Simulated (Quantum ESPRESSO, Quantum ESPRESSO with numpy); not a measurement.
# MgO: polar coupling, polarons and model mobilities

Wanted: Fröhlich constants, polaron energies and a first estimate of mobilities in MgO. The cell was relaxed beforehand at this level; its volume lies 0.7 % over that of the starting entry.

Program: Quantum ESPRESSO 7.5. Level of theory: DFT PBEsol, scalar-relativistic, plane waves, PseudoDojo norm-conserving pseudopotentials. Results are calculated unless marked as measured.

## 1. Set-up

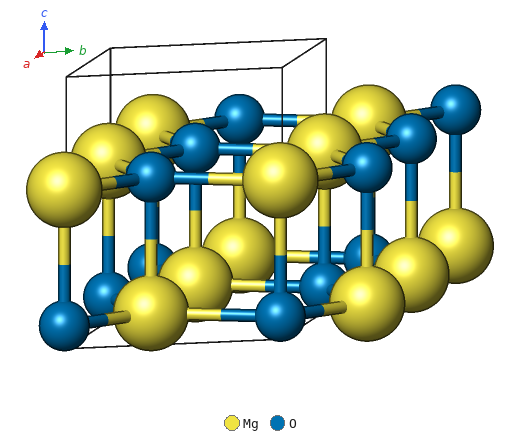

The starting structure, seen slightly off an axis (magnesium yellow, oxygen blue). 3×2×1 cells are drawn.

## 2. Ground state

The self-consistent density of the unstrained cell, on which its band runs build.

File scf.in:

```
&CONTROL
  calculation = 'scf'
  prefix      = 'x'
  outdir      = './tmp'
  pseudo_dir  = './pseudo'
  tprnfor     = .true.
  tstress     = .true.
/
&SYSTEM
  ibrav       = 0
  nat         = 4
  ntyp        = 2
  ecutwfc     = 84.0
  occupations = 'fixed'
  nbnd        = 18
/
&ELECTRONS
  conv_thr         = 1.0d-12
  mixing_beta      = 0.7
  electron_maxstep = 100
/
ATOMIC_SPECIES
 Mg     24.3050  Mg.upf
 O      15.9990  O.upf
CELL_PARAMETERS angstrom
     3.492436128    0.000000000    0.000000000
    -1.746218064    3.024538408    0.000000000
     0.000000000    0.000000000    4.194192828
ATOMIC_POSITIONS crystal
 Mg     0.666666667   0.333333333   0.750000000
 Mg     0.333333333   0.666666667   0.250000000
 O      0.666666667   0.333333333   0.250000000
 O      0.333333333   0.666666667   0.750000000
K_POINTS automatic
 9 9 6 0 0 0
```

Started as:

```console
$ OMP_NUM_THREADS=1 mpirun -n 4 pw.x -nk 4 -in scf.in > scf.out
```

Output:

```text
Program PWSCF v.7.5

     This program is part of the open-source Quantum ESPRESSO suite
     for quantum simulation of materials; please cite
         "P. Giannozzi et al., J. Phys.:Condens. Matter 21 395502 (2009);
         "P. Giannozzi et al., J. Phys.:Condens. Matter 29 465901 (2017);
         "P. Giannozzi et al., J. Chem. Phys. 152 154105 (2020);
     in publications or presentations arising from this work. More details at

     Message from routine setup:
[...]
Total force =     0.000000     Total SCF correction =     0.000000

     Computing stress (Cartesian axis) and pressure

          total   stress  (Ry/bohr**3)                   (kbar)     P=        0.11
   0.00000055   0.00000000   0.00000000            0.08        0.00        0.00
   0.00000000   0.00000055   0.00000000            0.00        0.08        0.00
   0.00000000   0.00000000   0.00000106            0.00        0.00        0.16

     Writing all to output data dir ./tmp/x.save/ :
     XML data file, charge density, pseudopotentials, collected wavefunctions

   JOB DONE.
[key lines of the parts left out:]
!    total energy              =    -303.62932495 Ry
convergence has been achieved in  11 iterations
```

It took 14 s on 4 MPI ranks of Arm Neoverse V1, shared host; peak memory 0.08 GiB; 56 s of CPU time.

This step gave:

```
free energy                  : -4131.0874 eV
energy per atom              : -1032.7719 eV
volume per atom              : 11.08 Å³
pressure                     : 0.01067 GPa
gap on the ground-state mesh : 3.305 eV
```

At this level the gap is 3.31 eV on the k-mesh of the self-consistent run, which can miss the band edges.

## 3. Effective masses

Central differences along 13 directions give the curvature at each extremum. Two step lengths are used, which the caption names.

File bands.in:

```
&CONTROL
  verbosity = 'high'
  calculation = 'bands'
  prefix      = 'x'
  outdir      = './tmp'
  pseudo_dir  = './pseudo'
/
&SYSTEM
  nbnd = 26
  ibrav       = 0
  nat         = 4
  ntyp        = 2
  ecutwfc     = 84.0
  occupations = 'fixed'
/
&ELECTRONS
  diago_full_acc = .true.
  diago_thr_init = 1.0d-9
  conv_thr         = 1.0d-12
  mixing_beta      = 0.7
  electron_maxstep = 100
/
ATOMIC_SPECIES
 Mg     24.3050  Mg.upf
 O      15.9990  O.upf
CELL_PARAMETERS angstrom
     3.492436128    0.000000000    0.000000000
    -1.746218064    3.024538408    0.000000000
     0.000000000    0.000000000    4.194192828
ATOMIC_POSITIONS crystal
 Mg     0.666666667   0.333333333   0.750000000
 Mg     0.333333333   0.666666667   0.250000000
 O      0.666666667   0.333333333   0.250000000
 O      0.333333333   0.666666667   0.750000000
K_POINTS crystal
 159
   0.000000000  0.000000000  0.000000000 1
   0.004446708 -0.002223354  0.000000000 1
   0.000000000  0.003850962  0.000000000 1
   0.000000000  0.000000000  0.005340212 1
   0.003144297  0.001150893  0.000000000 1
   0.003144297 -0.004295190  0.000000000 1
   0.003144297 -0.001572149  0.003776100 1
   0.003144297 -0.001572149 -0.003776100 1
      [... 151 more points cut here ...]
```

Started as:

```console
$ OMP_NUM_THREADS=1 mpirun -n 4 pw.x -nk 4 -in bands.in > bands.out
```

Output:

```text
[banner, memory and clock lines left out]
Program PWSCF v.7.5

     Atomic positions and unit cell read from directory:
     ./tmp/x.save/

     Message from routine setup:
     using ibrav=0 with symmetry is DISCOURAGED, use correct ibrav instead

     G-vector sticks info

     bravais-lattice index     =            0
     lattice parameter (alat)  =       6.5997  a.u.
     unit-cell volume          =     298.9734 (a.u.)^3
     number of atoms/cell      =            4
     number of atomic types    =            2
     number of electrons       =        32.00
[...]
k = 0.0044-0.0000 0.0000 (  3899 PWs)   bands (ev):

[...]
21.5123  22.2403

          k = 0.0000 0.0044 0.0000 (  3899 PWs)   bands (ev):

[...]
21.5123  22.2403

          k = 0.0000 0.0000 0.0044 (  3899 PWs)   bands (ev):

[...]
21.5139  22.2390

     [... levels at further points cut ...]
          k = 0.3590 0.5517-0.4420 (  3869 PWs)   bands (ev):

[...]
-9.7771  -9.7683   2.3331   2.3493   3.3605   3.6114   5.5433   5.5661
    13.8285  14.0001  16.6518  16.7271  18.8753  18.9053  22.9377  23.4663
    24.1535  24.2522

     XML data file, pseudopotentials, collected wavefunctions
```

It took 23 s on 4 MPI ranks; peak memory 0.09 GiB; 91 s of CPU time.

This step gave:

```yaml
gap: 3.305 eV
least_direct_gap_at_the_extrema: 3.305 eV
```

Principal masses from central differences at 0.008 and 0.03 1/Å; none where several bands meet, where no mass tensor could be fitted or where the gap at the point is too small for a parabola; 0.04 and 0.08 1/Å away from Γ, extrapolated to zero step, since the plane-wave count jumps with k. Band extrema:

```
      band  point      k1      k2    k3  valleys in the zone  degeneracy  E - E_VBM (eV)  direct gap there (eV)  m1 (m_e)  m2 (m_e)  m3 (m_e)  DOS mass of one valley (m_e)  conductivity mass (m_e)  non-parabolicity (1/eV)
conduction      Γ       0       0     0                    1           1           3.305                  3.305     0.337     0.337     0.371                         0.348                    0.348                        -
   valence      Γ       0       0     0                    1           1               0                  3.305     0.393      2.03      2.04                          1.18                     0.85                        -
   valence      H  0.3333  0.3333  -0.5                    2           2         -0.3733                  8.373         -         -         -                             -                        -                        -
```

The refined gap is 3.305 eV, within a few meV of the value on the ground-state mesh.

## 4. Deformation potentials

Levels of different cells share no zero. Differences between bands need none; single edges are taken against the potential at the nuclei and a deep semicore band.

This step: DFT PBEsol, scalar-relativistic, plane waves, PseudoDojo norm-conserving pseudopotentials (Quantum ESPRESSO with numpy post-processing).

This step gave:

| Property | Result |
| --- | --- |
| modulus for uniform scaling (Voigt) | 130.9 GPa |
| conduction volume potential | -1.589 eV, from the deepest semicore band |
| valence volume potential | 3.47 eV, from the deepest semicore band |
| longitudinal constants | 182.2, 182.2, 259.1 GPa, along x, y and z of the run's Cartesian frame, ions relaxed |
| effective acoustic potentials | 1.51, 4.13 eV, electrons and holes, as the scattering model takes them: the volume part, with a shear part where a uniaxial potential or b and d were obtained; below cubic symmetry the r.m.s. over the strain directions that were run, each counted once |
| bulk modulus | 130.6 GPa |
| volume deformation potential of the gap | -5.059 eV, dE_gap/dlnV |
| pressure coefficient of the gap | 38.3 meV/GPa |

Central differences at +-0.01; hydro per unit volume strain; mean over a degenerate set; potential at the nuclei: smooth potential under a Gaussian of 0.2 Å, mean over atoms; neither reference gives absolute potentials. Deformation, by row:

```
strain        band  point  kx (Å⁻¹)  ky (Å⁻¹)  kz (Å⁻¹)  dE/d(strain), from the electrostatic potential at the nuclei (eV)  the same from the deepest semicore band (eV)  lowest branch less the mean (eV)  highest branch less the mean (eV)
 hydro  conduction      Γ         0         0         0                                                             -3.013                                        -1.589                                 -                                  -
 hydro     valence      Γ         0         0         0                                                              2.046                                          3.47                                 -                                  -
    xx  conduction      Γ         0         0         0                                                             -3.309                                        -1.847                                 -                                  -
    xx     valence      Γ         0         0         0                                                              1.127                                         2.589                                 -                                  -
    zz  conduction      Γ         0         0         0                                                             -2.417                                        -1.067                                 -                                  -
    zz     valence      Γ         0         0         0                                                              3.885                                         5.235                                 -                                  -
```

One per cent more volume, by uniform scaling, moves the gap of 3.31 eV by -51 meV.

## 5. Linear response at Γ

Polar scattering is set by the two dielectric constants and the longitudinal optical modes, which linear response at the zone centre gives.

This step: DFT PBEsol, scalar-relativistic, plane waves, PseudoDojo norm-conserving pseudopotentials (Quantum ESPRESSO 7.5).

File ph.in:

```
phonons
&INPUTPH
  prefix = 'x'
  outdir = './tmp'
  fildyn = 'g.dyn'
  tr2_ph = 1.0d-16
  epsil  = .true.
/
0.000000000 0.000000000 0.000000000
```

scf.in is that of step 2.

Started as:

```console
$ OMP_NUM_THREADS=1 mpirun -n 4 ph.x -nk 4 -in ph.in > ph.out
```

Output:

```text
[banner, memory and clock lines left out]
Program PHONON v.7.5

     ./tmp/x.save/

     IMPORTANT: XC functional enforced from input :
     Exchange-correlation= PBESOL
                           (   1   4  10   8   0   0   0)
     Any further DFT definition will be discarded
     Please, verify this is what you really want

     G-vector sticks info

     Reading collected, re-writing distributed wavefunctions in ./tmp/

     Number and degeneracy of irreps per q-point
       N         xq(1)         xq(2)         xq(3)   N irreps
[...]
freq (   12) =      15.982606 [THz] =     533.122358 [cm-1]
 **************************************************************************

     Mode symmetry, D_6h(6/mmm) point group:

     freq (   1-   2) =        -36.3  [cm-1]   --> E_1u            I
     freq (   3-   3) =         49.0  [cm-1]   --> A_2u            I
     freq (   4-   5) =        286.0  [cm-1]   --> E_2g            R
     freq (   6-   6) =        374.2  [cm-1]   --> A_2u            I
     freq (   7-   7) =        410.1  [cm-1]   --> B_1g
     freq (   8-   9) =        490.6  [cm-1]   --> E_1u            I
     freq (  10-  11) =        499.3  [cm-1]   --> E_2g            R
     freq (  12-  12) =        533.1  [cm-1]   --> B_1g
```

The job ended after 7 min (4 MPI ranks; peak memory 0.25 GiB; 28 min of CPU time).

ε∞:

```
3.04 0.00 0.00
0.00 3.04 0.00
0.00 0.00 3.06
```

Born charge (rows field, columns displacement), before the sum rule (e), principal values of the symmetric part by kind of site:

```
atom  atoms with these values    low  middle   high   mean
 Mg1                        2   1.78    1.78   2.02   1.86
  O3                        2  -2.02   -1.78  -1.78  -1.86
```

In full for Mg1:

```
1.78 0.00 0.00
0.00 1.78 0.00
0.00 0.00 2.02
```

Normalised displacements of the dynamical-matrix file; no sum rule. Modes at Γ, with each element's share of the kinetic energy (negative means imaginary):

```
mode  frequency (cm⁻¹)  symmetry  Mg %  O %
   1             -36.3    E_1u I    61   39
   2             -36.3    E_1u I    61   39
   3              49.0    A_2u I    60   40
   4             286.0    E_2g R    74   26
   5             286.0    E_2g R    74   26
   6             374.2    A_2u I    40   60
   7             410.1      B_1g    99    1
   8             490.6    E_1u I    39   61
   9             490.6    E_1u I    39   61
  10             499.3    E_2g R    26   74
  11             499.3    E_2g R    26   74
  12             533.1      B_1g     1   99
```

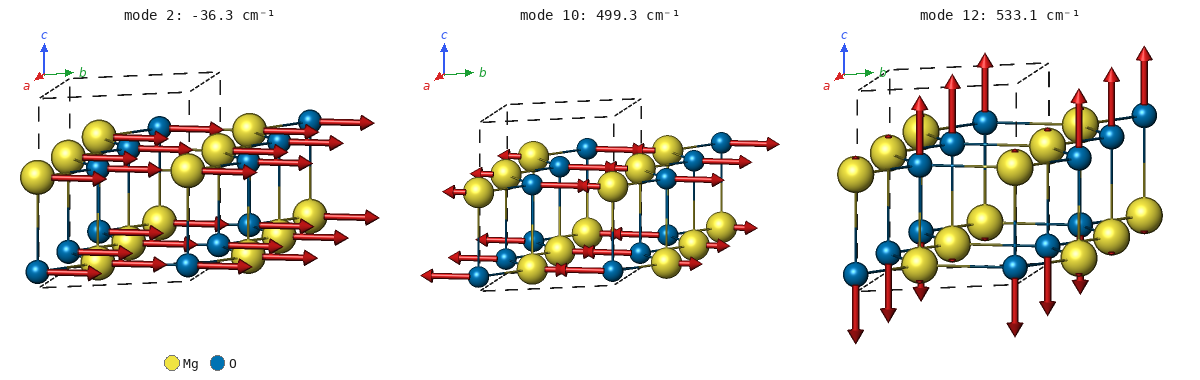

Displacement patterns of modes 2, 10 and 12 at Γ; arrows are exaggerated. 3×2×1 cells are drawn.

## 6. Modes, infrared intensities and the static constant

The dynamical matrix is diagonalised with the sum rule, and the modes' dipoles give the ionic part of the static constant.

File dynmat.in:

```
&INPUT
  fildyn = 'g.dyn'
  asr    = 'simple'
  fileig = 'dynmat.eig'
  lperm  = .true.
/
```

Started as:

```console
$ dynmat.x -in dynmat.in > dynmat.out
```

Output:

```text
[banner, memory and clock lines left out]
Program DYNMAT v.7.5

     Reading Dynamical Matrix from file g.dyn
     ...Force constants read
     ...epsilon and Z* read
     A direction for q was not specified:TO-LO splitting will be absent

     Polarizability (A^3 units)
     multiply by 0.594793 for Clausius-Mossotti correction
         7.176859    0.000000    0.000000
         0.000000    7.176859   -0.000000
         0.000000    0.000000    7.262541

     IR activities are in (D/A)^2/amu units

# mode   [cm-1]    [THz]      IR
    1     -0.00   -0.0000    0.0000
[...]
freq (    8) =      14.732667 [THz] =     491.428876 [cm-1]
[...]
freq (    9) =      14.732667 [THz] =     491.428876 [cm-1]
[...]
freq (   10) =      14.981104 [THz] =     499.715833 [cm-1]
[...]
freq (   11) =      14.981104 [THz] =     499.715833 [cm-1]
[...]
freq (   12) =      15.949583 [THz] =     532.020827 [cm-1]
[...]
(  0.000000   0.000000     0.000000   0.000000    -0.705733   0.000000   )
 ( -0.000000   0.000000    -0.000000   0.000000     0.705733   0.000000   )
 **************************************************************************
```

Run time: 0.45 s. Hardware: 1 thread; peak memory 0.25 GiB.

Unit eigenvectors of the mass-weighted matrix after the sum rule; no LO-TO term. Modes at Γ, with each element's share of the kinetic energy:

```
mode  frequency (cm⁻¹)  symmetry  Mg %  O %
   1               0.0    E_1u I    60   40
   2               0.0    E_1u I    60   40
   3               0.0    A_2u I    60   40
   4             288.9    E_2g R    74   26
   5             288.9    E_2g R    74   26
   6             371.6    A_2u I    40   60
   7             406.1      B_1g    99    1
   8             491.4    E_1u I    40   60
   9             491.4    E_1u I    40   60
  10             499.7    E_2g R    26   74
  11             499.7    E_2g R    26   74
  12             532.0      B_1g     1   99
```

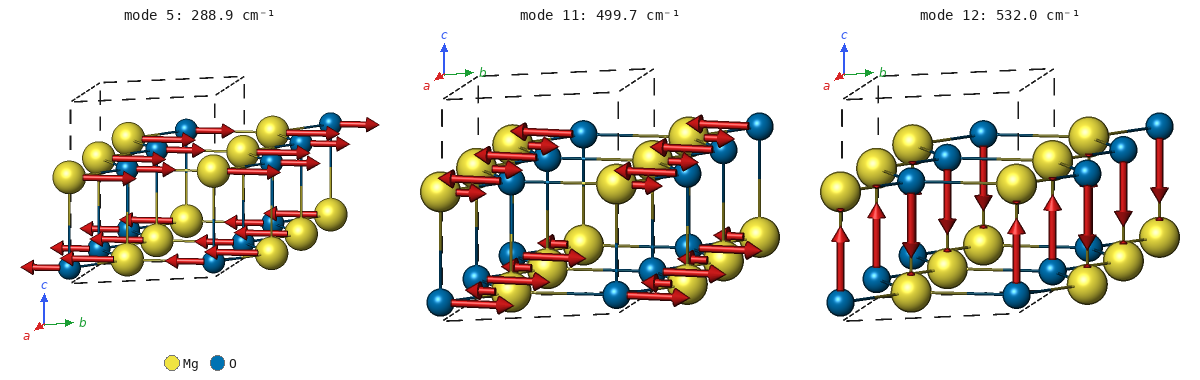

Displacement patterns of modes 5, 11 and 12 at Γ; arrows are exaggerated. 3×2×1 cells are drawn.

Each mode apart, no LO-TO term. Infrared lines, with heights relative to the strongest:

```
position (cm⁻¹)  lines merged   label  IR intensity, relative
            289             2  E_2g R                     0.0
            372             1  A_2u I                      64
            406             1    B_1g                     0.0
            491             2  E_1u I                     100
            500             2  E_2g R                     0.0
            532             1    B_1g                     0.0
```

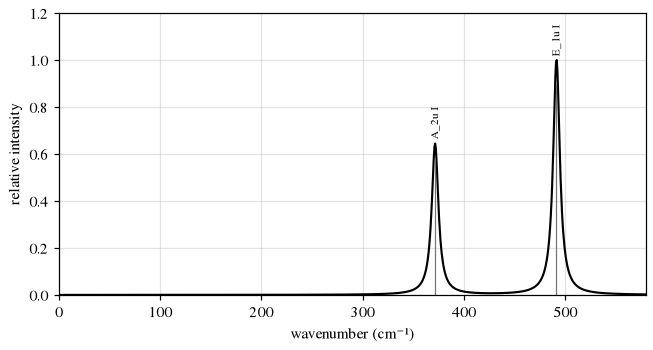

The infrared spectrum, broadened with Lorentzians of width 8 cm⁻¹; bars mark the lines.

ε₀ (ions relaxed, fixed cell):

```
6.06 0.00 0.00
0.00 6.06 0.00
0.00 0.00 9.85
```

## 7. Zone-centre modes with the field of longitudinal waves

File dynmat.in:

```
&INPUT
  fildyn = 'g.dyn'
  asr    = 'simple'
  fileig = 'dynmat.eig'
  q(1)   = 1.0
  q(2)   = 0.0
  q(3)   = 0.0
/
```

Started as:

```console
$ dynmat.x -in dynmat.in > dynmat.out
```

Output:

```text
[banner, memory and clock lines left out]
Program DYNMAT v.7.5

     Reading Dynamical Matrix from file g.dyn
     ...Force constants read
     ...epsilon and Z* read

     Polarizability (A^3 units)
     multiply by 0.594793 for Clausius-Mossotti correction
         7.176859    0.000000    0.000000
         0.000000    7.176859   -0.000000
         0.000000    0.000000    7.262541

     IR activities are in (D/A)^2/amu units

# mode   [cm-1]    [THz]      IR
    1     -0.00   -0.0000    0.0000
    2     -0.00   -0.0000    0.0000
    3      0.00    0.0000    0.0000
[...]
freq (    8) =      14.732667 [THz] =     491.428876 [cm-1]
[...]
freq (    9) =      14.981104 [THz] =     499.715833 [cm-1]
[...]
freq (   10) =      14.981104 [THz] =     499.715833 [cm-1]
[...]
freq (   11) =      15.949583 [THz] =     532.020827 [cm-1]
[...]
freq (   12) =      20.811660 [THz] =     694.202257 [cm-1]
[...]
(  0.590630   0.000000     0.000000   0.000000    -0.000000   0.000000   )
 (  0.590630   0.000000     0.000000   0.000000     0.000000   0.000000   )
 **************************************************************************
```

Elapsed: 0.45 s, on 1 thread; peak memory 0.25 GiB.

## 8. Zone-centre modes with the field of longitudinal waves

File dynmat.in:

```
&INPUT
  fildyn = 'g.dyn'
  asr    = 'simple'
  fileig = 'dynmat.eig'
  q(1)   = 0.0
  q(2)   = 0.0
  q(3)   = 1.0
/
```

Started as:

```console
$ dynmat.x -in dynmat.in > dynmat.out
```

Output:

```text
[banner, memory and clock lines left out]
Program DYNMAT v.7.5

     Reading Dynamical Matrix from file g.dyn
     ...Force constants read
     ...epsilon and Z* read

     Polarizability (A^3 units)
     multiply by 0.594793 for Clausius-Mossotti correction
         7.176859    0.000000    0.000000
         0.000000    7.176859   -0.000000
         0.000000    0.000000    7.262541

     IR activities are in (D/A)^2/amu units

# mode   [cm-1]    [THz]      IR
    1     -0.00   -0.0000    0.0000
    2     -0.00   -0.0000    0.0000
    3      0.00    0.0000    0.0000
[...]
freq (    8) =      14.732667 [THz] =     491.428876 [cm-1]
[...]
freq (    9) =      14.981104 [THz] =     499.715833 [cm-1]
[...]
freq (   10) =      14.981104 [THz] =     499.715833 [cm-1]
[...]
freq (   11) =      15.949583 [THz] =     532.020827 [cm-1]
[...]
freq (   12) =      19.986920 [THz] =     666.691874 [cm-1]
[...]
( -0.000000   0.000000    -0.000000   0.000000     0.590630   0.000000   )
 (  0.000000   0.000000     0.000000   0.000000     0.590630   0.000000   )
 **************************************************************************
```

The job ended after 0.45 s (1 thread; peak memory 0.25 GiB).

(Continued in part 2 of 2.)

[Launcher and loader lines and one remark on files are left out of these logs.]

[Logs are printed without paths, hosts, clocks, repeated set-up lines and the standing remarks that a program may print on its own settings, such as how far it seeks lower states.]

[Hosts, paths, dates, database ids (printed as entryN), source tags and the programs' standing remarks are cut or masked in the printed files.]
